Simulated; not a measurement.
# Sr2V: from a guess to a relaxed structure, part 2 of 3

Aim: relax a trial structure of Sr2V and see where it ends.

DFT PBE, scalar-relativistic, plane waves, PAW.

## Step 3: Rough relaxation on the coarse mesh

The input, input.yaml:

```yaml
crystal:
  lattice:
    - [3.25224703, 0.0, 0.0]
    - [0.0, 3.25224703, 0.0]
    - [0.0, 0.0, 6.19624823]
  atoms:
    - { symbol: Sr, position: [0.5, 0.5, 0.72860175] }
    - { symbol: Sr, position: [0.5, 0.5, 0.27139825] }
    - { symbol: V, position: [0.0, 0.0, 0.0], spin: 2.0 }
basis:
  ecutwfc: 420
kpoints:
  mp_grid: { grid: [6, 6, 4] }
hamiltonian:
  xc: pbe
scf:
  occupations: { method: gaussian, width: 0.1 }
  lower_state_search: "off"
output:
  forces: true
  stress: true
  eigenvalues: true
  populations: true
magnetization:
  spin_polarized: true
relax:
  adjacent_minimum: "off"
  f_tol: 0.04
  max_steps: 70
  cell: { stress_tol: 0.4 }
```

The run is started by

```
> dft run input.yaml --threads 1 --pin off --max-ram 2560MiB --backend cpu --events-out ev --progress --plain --runs-dir out
```

Log:

```text
Warning: RAYON_NUM_THREADS=1 ignored (pool sized by the plan → 1); use --threads N
Engine: dft, aarch64-unknown-linux-gnu
Pseudopotentials: kind: paw
Pseudopotential: Sr, paw, valence charge 10, recommended cutoff 420 eV (normal), Sr.paw
Pseudopotential: V, paw, valence charge 13, recommended cutoff 420 eV (normal), V.paw
Functional definition: PBE
  parameter kappa = 0.804
  parameter beta = 0.06672455060314922
  exchange = pbe_x(kappa = kappa, mu = beta*pi^2/3)
  correlation = pbe_c(beta = beta)
Crystal: 3 atoms, lattice volume = 65.538 Å³
Basis set: ecut = 420 eV, 1293 PW (Γ), exchange–correlation on 48×48×90 points (8 copies of the dense FFT grid, shifted against one another)
Bands: 22, of which v1, the nominal top of the filled ones, is band 17 counted from 1 (16 counted from 0)
Symmetry: 16 space group operations
Space group: P4/mmm (ITA 123), of the structure as read, at distance tolerance 4.0e-5 Å
Magnetic group: BNS 123.339 (UNI 999), of the structure as read, at distance tolerance 4.0e-5 Å
k-points: 30 of 144
Non-local potential: Sr, projectors of the file, l = 0: 3, l = 1: 2, l = 2: 2
Non-local potential: V, projectors of the file, l = 0: 3, l = 1: 2, l = 2: 3, l = 3: 1
PAW form: soft (Blöchl's): semilocal exchange-correlation on the pseudo side does not see the compensation charge
PAW one-centre angular grid: Sr, 110 points (default); XC on 64 Gauss nodes
PAW one-centre angular grid: V, 590 points (default); XC on 64 Gauss nodes
Initial density: superposition of atomic densities (chi_scale 0.1, normalization cell, long waves kept (reshape's long-wave potential 0.01 eV rms))
Starting moments: Σ|m| = 2 μB on 1 of 3 sites
Initial wavefunctions: pseudopotential atomic-orbital guess
Functional: x = pbe(κ = 0.804, μ = 0.2195149727645171), c = pbe(β = 0.06672455060314922)
SCF iter   1: F=—  HF=-9995.583862 eV  |F-HF|=—  |Δ(HF+E_count)|=         —  Δρ=2.13e-2 (↑2.13e-2 ↓1.90e-2)  dr2=2.23e0  dr2_m=1.39e-1  M=2.221 μB ∫|m|=2.398 μB  β_m=1.00  ethr=3.10e-3  ⟨swp⟩=6.9  Hψ=7145  notcnv=0
preconditioner: auto → Kerker (q_TF=auto, 2.433 Å⁻¹)  [metal: Δε(μ)=0.024 eV  Ē_g=11.955 eV  σ=0.100 eV  W_gap=0.14  n_scr=16 (ndim 8)  ℏωp=21.0 eV  f_vac=0.000  D(μ)=3.63/eV (n_scr^D=38)]
spin=Collinear: Kerker preconditioning applied to the charge; magnetization (m = ρ↑ − ρ↓) channel mixes plain (no charge-response kernel on spin).
SCF iter   2: F=—  HF=-9995.697136 eV  |F-HF|=—  |Δ(HF+E_count)|=   1.13e-1  Δρ=1.29e-2 (↑1.29e-2 ↓9.60e-3)  dr2=1.15e0  dr2_m=1.74e-2  M=2.430 μB ∫|m|=2.710 μB  β_m=1.00  ethr=3.10e-3  ⟨swp⟩=2.0  Hψ=2057  notcnv=0  defer=32
SCF iter   3: F=—  HF=-9995.535716 eV  |F-HF|=—  |Δ(HF+E_count)|=   1.61e-1  Δρ=8.81e-3 (↑8.81e-3 ↓3.40e-3)  dr2=2.35e-1  dr2_m=1.60e-2  M=2.617 μB ∫|m|=2.936 μB  β_m=1.00  ethr=3.10e-3  ⟨swp⟩=2.1  Hψ=1651  notcnv=0  defer=32
SCF iter   4: F=—  HF=-9995.510027 eV  |F-HF|=—  |Δ(HF+E_count)|=   2.57e-2  Δρ=2.31e-3 (↑2.31e-3 ↓2.14e-3)  dr2=7.90e-3  dr2_m=1.03e-3  M=2.695 μB ∫|m|=3.029 μB  β_m=1.00  ethr=7.13e-4  ⟨swp⟩=2.2  Hψ=1970  notcnv=0  defer=36
SCF iter   5: F=—  HF=-9995.521892 eV  |F-HF|=—  |Δ(HF+E_count)|=   1.19e-2  Δρ=1.84e-3 (↑1.84e-3 ↓1.53e-3)  dr2=3.20e-3  dr2_m=9.05e-4  M=2.762 μB ∫|m|=3.105 μB  β_m=1.00  ethr=2.39e-5  ⟨swp⟩=2.0  Hψ=1897  notcnv=0  defer=38
SCF iter   6: F=—  HF=-9995.526197 eV  |F-HF|=—  |Δ(HF+E_count)|=   4.30e-3  Δρ=8.07e-4 (↑7.51e-4 ↓8.07e-4)  dr2=5.94e-4  dr2_m=1.45e-4  M=2.795 μB ∫|m|=3.145 μB  β_m=1.00  ethr=9.68e-6  ⟨swp⟩=2.0  Hψ=2488  notcnv=0  defer=38
SCF iter   7: F=—  HF=-9995.529430 eV  |F-HF|=—  |Δ(HF+E_count)|=   3.23e-3  Δρ=1.12e-3 (↑1.12e-3 ↓5.90e-4)  dr2=3.75e-4  dr2_m=3.89e-4  M=2.829 μB ∫|m|=3.181 μB  β_m=1.00  ethr=1.80e-6  ⟨swp⟩=2.0  Hψ=2300  notcnv=0  defer=38
SCF iter   8: F=—  HF=-9995.530848 eV  |F-HF|=—  |Δ(HF+E_count)|=   1.42e-3  Δρ=7.00e-4 (↑7.00e-4 ↓2.75e-4)  dr2=2.87e-4  dr2_m=1.11e-4  M=2.851 μB ∫|m|=3.203 μB  β_m=1.00  ethr=1.14e-6  ⟨swp⟩=2.5  Hψ=2223  notcnv=0  defer=38
SCF iter   9: F=—  HF=-9995.531957 eV  |F-HF|=—  |Δ(HF+E_count)|=   1.11e-3  Δρ=5.41e-4 (↑5.41e-4 ↓1.94e-4)  dr2=2.19e-4  dr2_m=5.69e-5  M=2.866 μB ∫|m|=3.219 μB  β_m=0.30  ethr=8.68e-7  ⟨swp⟩=1.9  Hψ=1410  notcnv=0  defer=38
Mixer restart at iter 9: flushing history
spin-set hold released at iteration 9 (site moments contracting): the magnetisation degrees of freedom join the quasi-Newton model from the next iteration; the mixer history was flushed
SCF iter  10: F=—  HF=-9995.532717 eV  |F-HF|=—  |Δ(HF+E_count)|=   7.59e-4  Δρ=3.19e-4 (↑3.19e-4 ↓2.32e-4)  dr2=3.46e-5  dr2_m=3.64e-5  M=2.870 μB ∫|m|=3.222 μB  β_m=0.62  ethr=6.63e-7  ⟨swp⟩=1.9  Hψ=1398  notcnv=0  defer=38
SCF iter  11: F=—  HF=-9995.533655 eV  |F-HF|=—  |Δ(HF+E_count)|=   9.39e-4  Δρ=1.19e-3 (↑1.19e-3 ↓2.05e-4)  dr2=1.16e-3  dr2_m=2.54e-4  M=2.894 μB ∫|m|=3.245 μB  β_m=0.51  ethr=1.05e-7  ⟨swp⟩=2.1  Hψ=2347  notcnv=0  defer=38
SCF iter  12: F=—  HF=-9995.533603 eV  |F-HF|=—  |Δ(HF+E_count)|=   5.19e-5  Δρ=3.04e-4 (↑3.04e-4 ↓2.54e-4)  dr2=9.87e-6  dr2_m=4.45e-5  M=2.897 μB ∫|m|=3.247 μB  β_m=0.75  ethr=1.05e-7  ⟨swp⟩=2.0  Hψ=2303  notcnv=0  defer=38
SCF iter  13: F=—  HF=-9995.533672 eV  |F-HF|=—  |Δ(HF+E_count)|=   6.89e-5  Δρ=8.63e-5 (↑8.63e-5 ↓5.35e-5)  dr2=1.80e-6  dr2_m=2.63e-6  M=2.916 μB ∫|m|=3.264 μB  β_m=0.88  ethr=2.99e-8  ⟨swp⟩=2.1  Hψ=2308  notcnv=0  defer=38
SCF iter  14: F=—  HF=-9995.533678 eV  |F-HF|=—  |Δ(HF+E_count)|=   5.34e-6  Δρ=3.48e-5 (↑3.48e-5 ↓1.96e-5)  dr2=6.51e-7  dr2_m=3.43e-7  M=2.922 μB ∫|m|=3.269 μB  β_m=0.94  ethr=5.45e-9  ⟨swp⟩=2.0  Hψ=2238  notcnv=0  defer=38
iter 15 did not close the SCF: its close was put off for a magnetic moment that had not settled (scf_convergence_deferred on its scf_iter line)
SCF iter  15: F=-9995.533678 eV  HF=-9995.533678 eV  |F-HF|=1.69e-8  |Δ(HF+E_count)|=   8.23e-7  Δρ=5.90e-6 (↑5.90e-6 ↓5.08e-6)  dr2=2.88e-8  dr2_m=1.09e-8  M=2.924 μB ∫|m|=3.271 μB  β_m=0.97  ethr=3.03e-10  ⟨swp⟩=7.4  Hψ=7107  notcnv=0
SCF iter  16: F=-9995.533678 eV  HF=-9995.533678 eV  |F-HF|=1.46e-8  |Δ(HF+E_count)|=   3.94e-8  Δρ=4.44e-6 (↑4.44e-6 ↓2.14e-6)  dr2=2.23e-8  dr2_m=3.38e-9  M=2.925 μB ∫|m|=3.271 μB  ethr=8.72e-11  ⟨swp⟩=2.1  Hψ=4444  notcnv=0
SCF 1 converged in 16 iterations: F = -9995.533678 eV  dr2 = 2.23e-8
relax step   1: F+E_penalty+E_count = -9995.53367844 eV  Δ(F+E_penalty+E_count) = +0.000e0 eV  max|allowed force component| = 7.946e-1 eV/Å  Δτ_max = 0.0000 Å  P = +27.241 GPa  Ω = 65.538 Å³  (16 SCF iters, dr2 threshold 1.00e-7 eV, accepted)
[... from here on, the SCF cycles and remarks between the steps are left out ...]
relax step   2: F+E_penalty+E_count = -9996.69043962 eV  Δ(F+E_penalty+E_count) = -1.157e0 eV  max|allowed force component| = 5.947e-2 eV/Å  Δτ_max = 0.0321 Å  P = +17.468 GPa  Ω = 73.575 Å³  energy of the carried Pulay correction = -8.672e-4 eV  (12 SCF iters, dr2 threshold 3.00e-7 eV, accepted)
relax step   3: F+E_penalty+E_count = -9997.50283824 eV  Δ(F+E_penalty+E_count) = -8.124e-1 eV  max|allowed force component| = 1.346e-1 eV/Å  Δτ_max = 0.0472 Å  P = +10.908 GPa  Ω = 82.843 Å³  energy of the carried Pulay correction = -1.752e-3 eV  (11 SCF iters, dr2 threshold 3.00e-7 eV, accepted)
relax step   4: F+E_penalty+E_count = -9998.06941120 eV  Δ(F+E_penalty+E_count) = -5.666e-1 eV  max|allowed force component| = 1.721e-2 eV/Å  Δτ_max = 0.0147 Å  P = +5.463 GPa  Ω = 94.146 Å³  energy of the carried Pulay correction = -2.693e-3 eV  (8 SCF iters, dr2 threshold 3.00e-7 eV, accepted)
relax step   5: F+E_penalty+E_count = -9998.29290647 eV  Δ(F+E_penalty+E_count) = -2.235e-1 eV  max|allowed force component| = 6.737e-2 eV/Å  Δτ_max = 0.0210 Å  P = +1.739 GPa  Ω = 103.655 Å³  energy of the carried Pulay correction = -3.391e-3 eV  (8 SCF iters, dr2 threshold 3.00e-7 eV, accepted)
relax step   6: F+E_penalty+E_count = -9998.32471605 eV  Δ(F+E_penalty+E_count) = -3.181e-2 eV  max|allowed force component| = 5.330e-2 eV/Å  Δτ_max = 0.0221 Å  P = -0.145 GPa  Ω = 109.062 Å³  energy of the carried Pulay correction = -3.755e-3 eV  (8 SCF iters, dr2 threshold 3.00e-7 eV, accepted)
relax step   7: F+E_penalty+E_count = -9998.32528920 eV  Δ(F+E_penalty+E_count) = -5.731e-4 eV  max|allowed force component| = 1.231e-2 eV/Å  Δτ_max = 0.0057 Å  P = -0.013 GPa  Ω = 108.860 Å³  energy of the carried Pulay correction = -3.742e-3 eV  (6 SCF iters, dr2 threshold 1.78e-7 eV, accepted)
relax step   8: F+E_penalty+E_count = -9998.50687045 eV  Δ(F+E_penalty+E_count) = -1.816e-1 eV  max|allowed force component| = 1.099e-2 eV/Å  Δτ_max = 0.0000 Å  P = +2.381 GPa  Ω = 108.860 Å³  stress off target by 3.15e0 GPa  SCF on the basis re-selected at this cell (its energy is not comparable with the rows above)  (8 SCF iters)
relax step   9: F+E_penalty+E_count = -9998.58948343 eV  Δ(F+E_penalty+E_count) = -8.261e-2 eV  max|allowed force component| = 1.007e-2 eV/Å  Δτ_max = 0.0296 Å  P = +1.169 GPa  Ω = 115.989 Å³  energy of the carried Pulay correction = -6.600e-4 eV  (10 SCF iters, dr2 threshold 3.00e-7 eV, accepted)
relax step  10: F+E_penalty+E_count = -9998.62223990 eV  Δ(F+E_penalty+E_count) = -3.276e-2 eV  max|allowed force component| = 5.067e-2 eV/Å  Δτ_max = 0.0541 Å  P = +0.150 GPa  Ω = 124.599 Å³  energy of the carried Pulay correction = -1.891e-3 eV  (11 SCF iters, dr2 threshold 3.00e-7 eV, accepted)
relax step  11: F+E_penalty+E_count = -9998.62299198 eV  Δ(F+E_penalty+E_count) = -7.521e-4 eV  max|allowed force component| = 1.172e-2 eV/Å  Δτ_max = 0.0070 Å  P = +0.026 GPa  Ω = 125.012 Å³  energy of the carried Pulay correction = -1.948e-3 eV  (7 SCF iters, dr2 threshold 1.60e-7 eV, accepted)
relax step  12: F+E_penalty+E_count = -9998.62479814 eV  Δ(F+E_penalty+E_count) = -1.806e-3 eV  max|allowed force component| = 1.172e-2 eV/Å  Δτ_max = 0.0000 Å  P = +0.040 GPa  Ω = 125.012 Å³  stress off target by 4.99e-2 GPa  SCF on the basis re-selected at this cell (its energy is not comparable with the rows above)  (6 SCF iters)
basis re-selected at this cell: Δ(F+E_penalty+E_count) = -1.806e-3 eV, ΔP = +0.014 GPa vs the last step (what re-selecting the basis moved, of the pressure what is left beyond the Pulay correction that the steps carried, after the strain that the cell walked since its last selection, with what the two solves' SCF thresholds leave and, on support functions, any second-order correction that the steps lacked; it is no measure of the basis error at this ecutwfc). The dense FFT grid was sized anew with the basis: this SCF ran on 27×27×60 points, the steps before it on 27×27×54, so part of this shift can come from that change (see relax.cell in the input reference). This SCF's stress stands 4.99e-2 GPa from its target on what of the cell is left free (relax.cell.stress_tol is 4.00e-1 GPa) and its largest allowed force component is 1.17e-2 eV/Å (relax.f_tol is 4.00e-2 eV/Å): within both
SCF converged after 6 iterations
Magnetization: 4.5474 μB (18.7737 up, 14.2263 down)
Absolute magnetization: 4.7946 μB (∫|ρ↑−ρ↓|, with the PAW one-centre terms)
Spin contamination: 0.1630 ħ² per cell (⟨S²⟩ above its minimum at these occupations)
Per-site moments (μB) at R_I (Å): [(0.14965797112563045, 1.410903077145922), (0.14965797112563078, 1.4109030771459217), (3.4086755680093987, 1.4109030771459217)]
Free energy (F): -9998.624798 eV
Harris-Foulkes:  -9998.624798 eV  (|F-HF|=1.40e-9)
Internal energy: -9998.610260 eV  (E = F + TS)
E sigma→0 (E₀):  -9998.617529 eV
Entropy (-TS):   -0.014538 eV (-4.846 meV/atom)
Fermi energy:    5.957212 eV
--- Per-component energies (eV) ---
  E_band       = -522.836959
  E_kinetic    = 818.661067
  E_local      = -3616.988753  (includes V_loc(G=0)·N_el)
  E_nonlocal   = 366.977218
  E_hartree    = 1337.901079
  E_xc         = -471.306414
  E_vxc        = -481.754810  (∫ρ·V_xc dr)
  E_paw        = -6506.545990  (= ΣΔE_a)
  E_vpaw       = -285.534331  (= ΣTr[D̂ρ^β])
  E_aug_tail   = 0.000271  (compensation charges beyond the density's cutoff)
  E_ewald      = -1927.308738
  E_smearing   = -0.014538  (= −TS)
  E_closure    = 0.000000  (closes the sum)
  Σ components = -9998.624798   (vs F -9998.624798, Δ=0.00e0)
--- Forces (eV/Å), atoms counted from 1 ---
  atom   1  Sr     0.00000000     0.00000000    -0.01171640
  atom   2  Sr     0.00000000     0.00000000     0.01171640
  atom   3  V      0.00000000     0.00000000     0.00000000
  max |Σ_I F_I| component: 3.94e-30 eV/Å
--- Stress (GPa, compression-positive) ---
        0.034422       0.000000       0.000000
        0.000000       0.034422       0.000000
        0.000000       0.000000       0.049888
  P = ⅓ Tr σ = 0.0396 GPa (0.396 kbar)
--- Band table (eV; the first three rows and the last of 60) ---
  k-point 0 ↑: bands = ["-58.7206", "-32.6164", "-32.6164", "-32.5841", "-30.0601", "-30.0493", "-12.2012", "-12.0086", "-11.9756", "-11.9756", "-11.9610", "-11.9610", "1.5183", "4.0572", "4.5197", "4.7884", "5.6240", "5.6240", "5.6899", "5.7487", "7.4947", "7.8602"]
  k-point 1 ↑: bands = ["-58.7206", "-32.6164", "-32.6164", "-32.5841", "-30.0586", "-30.0508", "-12.1748", "-12.0362", "-11.9736", "-11.9736", "-11.9631", "-11.9631", "1.6131", "3.5841", "4.7227", "4.7943", "5.6228", "5.6228", "5.7487", "6.0897", "7.3770", "7.9818"]
  k-point 2 ↑: bands = ["-58.7206", "-32.6164", "-32.6164", "-32.5841", "-30.0561", "-30.0534", "-12.1242", "-12.0881", "-11.9694", "-11.9694", "-11.9673", "-11.9673", "1.7296", "3.2536", "4.7922", "4.8002", "5.6215", "5.6215", "5.7488", "6.5248", "7.2943", "7.9478"]
  k-point 29 ↓: bands = ["-55.8710", "-29.9619", "-29.9605", "-29.8324", "-29.8324", "-29.6769", "-12.0979", "-12.0979", "-12.0972", "-12.0972", "-11.9979", "-11.9767", "5.6400", "6.1590", "6.5120", "6.7907", "6.7907", "7.1600", "7.1600", "7.7720", "7.7720", "8.2101"]
--- Relaxed structure (10 steps of the walk, 10 accepted, 2 SCFs on fresh bases) ---
  F+E_penalty+E_count = -9998.62479814 eV   max|allowed force component| = 1.172e-2 eV/Å   (the final SCF, on the basis selected at the relaxed cell)
  cell:  # Å, volume = 125.0123 Å³
    - [3.9235135817025903, -2.9517460623112567e-33, 0.0]
    - [-2.9517460623112567e-33, 3.9235135817025903, 0.0]
    - [0.0, 0.0, 8.120865928071641]
  atoms:
    - { symbol: Sr, position: [0.5, 0.5, 0.7536605439221372] }
    - { symbol: Sr, position: [0.5, 0.5, 0.2463394560778626] }
    - { symbol: V, position: [-2.2816062876720394e-34, 1.8814191760458863e-35, 0.0] }
--- Löwdin populations: 3 sites ---
  site symbol       q [e]    m [muB]
     0     Sr      9.1551     0.0109
     1     Sr      9.1551     0.0109
     2      V     13.3655     3.8519
  spilling = 0.040131 (of n_electrons = 33.000000)
```

Run time: 77 s. Hardware: 1 thread of Arm Neoverse V2, shared host; peak memory 0.45 GiB.

Relaxation path:

| step | energy from step 1 (eV/cell) | largest force component (eV/Å) | pressure (GPa) | volume (Å³) |
| --- | --- | --- | --- | --- |
| 1 | 0.0000 | 0.7946 | 27.24 | 65.54 |
| 2 | -1.1568 | 0.0595 | 17.47 | 73.58 |
| 3 | -1.9692 | 0.1346 | 10.91 | 82.84 |
| 4 | -2.5357 | 0.0172 | 5.46 | 94.15 |
| 5 | -2.7592 | 0.0674 | 1.74 | 103.65 |
| 6 | -2.7910 | 0.0533 | -0.15 | 109.06 |
| 7 | -2.7916 | 0.0123 | -0.01 | 108.86 |
| 8 | -2.9732 | 0.0110 | 2.38 | 108.86 |
| 9 | -3.0558 | 0.0101 | 1.17 | 115.99 |
| 10 | -3.0886 | 0.0507 | 0.15 | 124.60 |
| 11 | -3.0893 | 0.0117 | 0.03 | 125.01 |
| 12 | -3.0911 | 0.0117 | 0.04 | 125.01 |

Step 1 is the start. Steps 8, 12 each repeat the geometry before them on a plane-wave basis chosen anew, so the energy can jump there without any move.

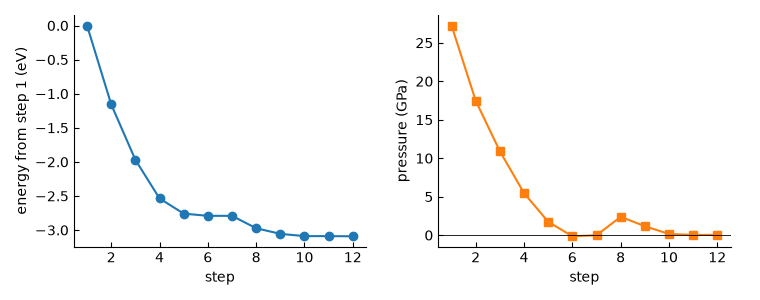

Energy and pressure along the relaxation.

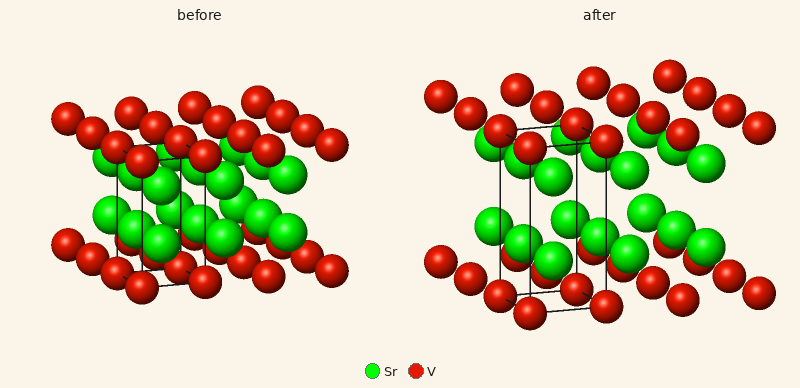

Before and after, at one scale.

|  | before | after | change |
| --- | --- | --- | --- |
| a (Å) | 3.252 | 3.924 | +20.6 % |
| b (Å) | 3.252 | 3.924 | +20.6 % |
| c (Å) | 6.196 | 8.121 | +31.1 % |
| volume (Å³/atom) | 21.85 | 41.67 | +90.7 % |
| shortest distance (Å) | 2.833 | 3.420 | +20.7 % |
| space group (0.01 Å) | P4/mmm | P4/mmm | same |

The run keeps the 16 symmetry operations of the start, so it could not have lowered the symmetry.

Per atom:

```
atom  moment in the atom's sphere (μB)  Löwdin electrons
 Sr1                              0.15              9.16
 Sr2                              0.15              9.16
  V3                              3.41             13.37
```

The Löwdin counts miss 1.32 of the 33 electrons, which the atomic orbitals do not span, so they are no charges.

(Part 2 of 3 ends here.)
